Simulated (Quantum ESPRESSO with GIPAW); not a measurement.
# Why Si(3) and Si(2) differ in the NMR of SiC

SiC (space group P6₃mc, No. 186). GIPAW with PBE, as programmed for Quantum ESPRESSO, gave the shielding tensors, with the atoms as given. The method adds up four parts: the currents of the core electrons, of the valence electrons as smooth waves, and two corrections for what these waves miss close to the nucleus, one diamagnetic and one paramagnetic.

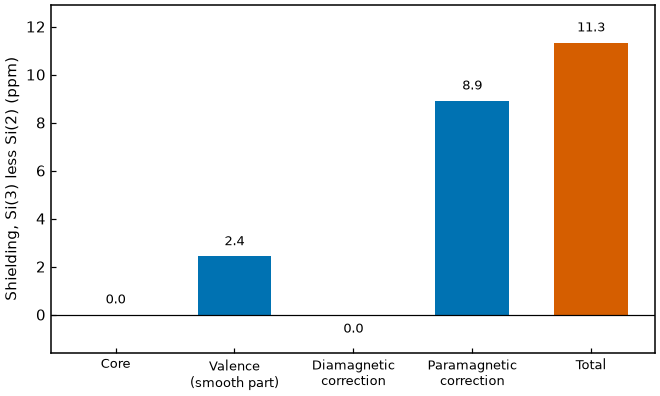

| site | neighbours | core | valence | diamagnetic corr. | paramagnetic corr. | shielding (ppm) |
| --- | --- | --- | --- | --- | --- | --- |
| Si(2) | four C at 1.89 to 1.89 Å | 837.8 | −30.3 | 1.9 | −459.8 | 349.6 |
| Si(1) | four C at 1.88 to 1.90 Å | 837.8 | −28.6 | 1.9 | −455.2 | 355.9 |
| Si(3) | four C at 1.89 Å | 837.8 | −27.9 | 1.9 | −450.8 | 361.0 |

Si(3) is shielded by 11.3 ppm more than Si(2). Most of this, 8.9 ppm, comes from the paramagnetic correction. The core, though it shields strongly, is taken from the free atom and drops out of the difference. The paramagnetic part depends on how easily the field mixes filled with empty states around the atom, which is where neighbours and bonds tell.

Values given without a source come from calculations.

Wall times in the study that this comes from, which may hold more runs than are used here (PBE, SiC, 12 atoms, k-mesh 10×10×2, cutoff 55 Ry), all on 4 MPI ranks of Intel Xeon 6975P-C (Granite Rapids), shared host:

| program | run | wall time |
| --- | --- | --- |
| Quantum ESPRESSO's pw.x | SCF | 1.7 min |
| Quantum ESPRESSO's gipaw.x | NMR shieldings | 13 min |

Each time is that of one step. Some steps read the files of earlier runs, which need not all be listed here.

[This study's Quantum ESPRESSO runs used a patched development version (8.0dev).]
